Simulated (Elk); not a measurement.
**A series of single points on NbTe**

System: NbTe (2 atoms in the cell).
Method: Kohn-Sham DFT of a periodic cell, PBEsol, APW+lo converged, no spin polarisation (Elk 11.2.3 (patched build)).

The 7 runs differ only in the geometry, by an even scaling of the cell at fixed fractional positions. The structure derives from a Materials Project entry.

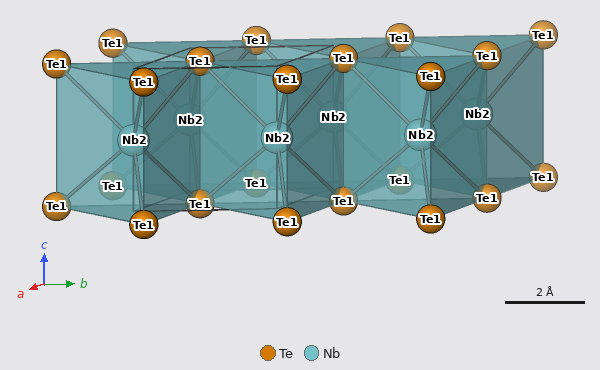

Figure 1. The structure of run 4 (polyhedral view of the cell of the calculation, repeated 1 × 2 × 1, seen slightly off an axis; polyhedra are completed across the faces of the cell; atoms are numbered from 1 in the order of the input). An atom can appear more than once, as a periodic image.

## Input of run 4
```
tasks
  0

xctype
  22

rgkmax
  10.0

gmaxvr
  20.0

lmaxapw
  10

lmaxo
  10

nrmtscf
  1.5

nxlo
  2

lorbcnd
  .true.

nempty
  8

epspot
  1e-06

epsengy
  1e-05

maxscl
  120

stype
  3

swidth
  0.001837466

tforce
  .true.

sppath
  './'

avec
  6.99760743718 0.00000000000 0.00000000000
  -3.49880371859 6.06010580639 0.00000000000
  0.00000000000 0.00000000000 6.98104703658

atoms
  2
  'Te.in'
  1
  0.6666666667 0.3333333333 0.0000000000   0.000 0.000 0.000
  'Nb.in'
  1
  0.0000000000 0.0000000000 0.5000000000   0.000 0.000 0.000

ngridk
  8 8 7
```

Command:
```bash
OMP_NUM_THREADS=2 elk
```

Lattice vectors (Å) and fractional positions of run 4:
```
   3.702974    0.000000    0.000000
  -1.851487    3.206870    0.000000
   0.000000    0.000000    3.694211
Te  0.666667  0.333333  0.000000
Nb  0.000000  0.000000  0.500000
```

Run 2 differs from it as follows:
```diff
-  6.99760743718 0.00000000000 0.00000000000
-  -3.49880371859 6.06010580639 0.00000000000
-  0.00000000000 0.00000000000 6.98104703658
+  6.90303358126 0.00000000000 0.00000000000
+  -3.45151679053 5.97820244451 0.00000000000
+  0.00000000000 0.00000000000 6.88669699718
```

## Results, with one run withheld

| run | volume per atom (Å³) | free energy per atom, from the lowest run given (meV) |
| --- | --- | --- |
| 1 | 20.618 | 0.00 |
| 2 | 21.057 | ? |
| 3 | 21.496 | 0.73 |
| 4 | 21.934 | 11.81 |
| 5 | 22.373 | 28.97 |
| 6 | 22.812 | 51.56 |
| 7 | 23.250 | 78.95 |

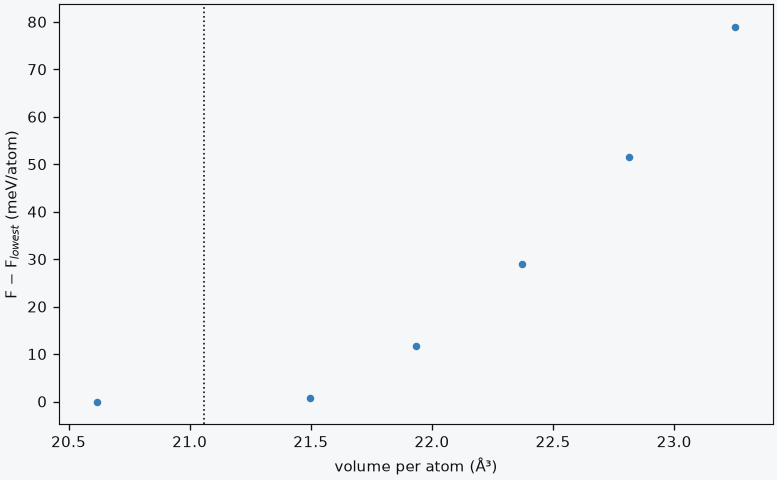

Figure 2. Free energy per atom of the runs given; the dotted line marks run 2.

What should run 2 give?

A cubic polynomial in V^(−2/3) (the Birch–Murnaghan form), fitted to the 6 runs given, misses them by at most 0.02 meV per atom. With x = V^(−2/3) − 0.12717 Å⁻², it reads F = 15.794 − 9382.7 x + 1.1297e+06 x² + 2.6601e+06 x³ (meV per atom). At run 2 it gives −3.48 meV per atom, and the run itself gives −3.49. The fit has its minimum at 21.027 Å³ per atom, where V d²F/dV² gives 136 GPa. Cell shape and fractional positions are held, so this is the stiffness under even scaling; the relaxed bulk modulus wasn't computed.

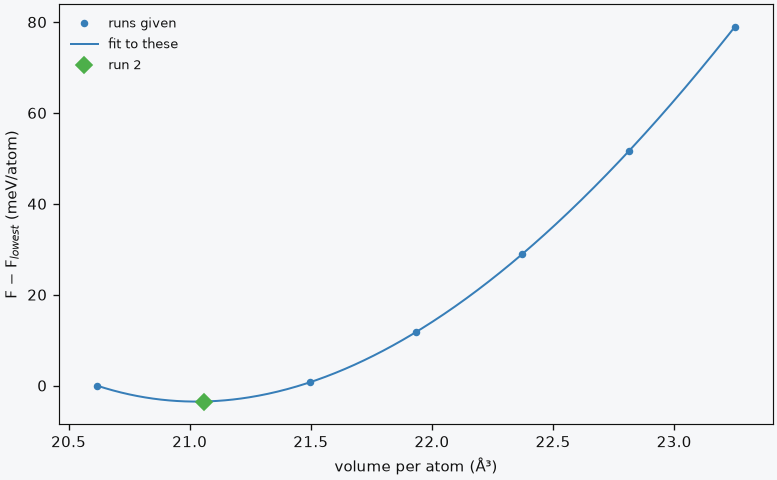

Figure 3. The fit and the withheld run.

## End of the output (run 2)
```
[...]
 core                        :    64.00000000
 valence                     :    29.00000000
 interstitial                :    4.119751791
 muffin-tins (core leakage)
  species : 1 (Te)
   atom 1                    :    49.88151564     (  0.7176587461E-03)
  species : 2 (Nb)
   atom 1                    :    38.99873257     (  0.8841837378E-06)
 total in muffin-tins        :    88.88024821
 total calculated charge     :    92.99927911
 total charge                :    93.00000000
 error                       :   0.7208851942E-03

┌──────────────────────────────┐
│ Self-consistent loop stopped │
└──────────────────────────────┘

Warning : core states of species 1 leak from the muffin-tin :   0.7176587461E-03

Wrote STATE.OUT

Warning : forces can be off the total's slope at a low rgkmax or by a GGA

Forces :
 species :    1 (Te)
  atom :    1
   Hellmann-Feynman          :    -0.00000000   -0.00000000    0.00000000
   IBS                       :     0.00000000    0.00000000    0.00000000
   total force               :     0.00000000   -0.00000000    0.00000000
   total magnitude           :     0.00000000
 species :    2 (Nb)
  atom :    1
   Hellmann-Feynman          :     0.00000000    0.00000000    0.00000000
   IBS                       :    -0.00000000   -0.00000000    0.00000000
   total force               :     0.00000000    0.00000000    0.00000000
   total magnitude           :     0.00000000
```

The program warns: core states of species 1 leak from the muffin-tin; forces can be off the total's slope: 2 to 8 per cent in diamond at rgkmax 7 and under, 4e-4 Ha/bohr in iron by PBE: check them with a larger rgkmax.

Cost: 7 timed runs behind this (PBEsol equation of state; inputs of 2 atoms) needed 2.7 to 3.4 min of wall time each (median 3 min), on 2 threads of Arm Neoverse V2. The hosts were shared with other jobs, which can slow a run.
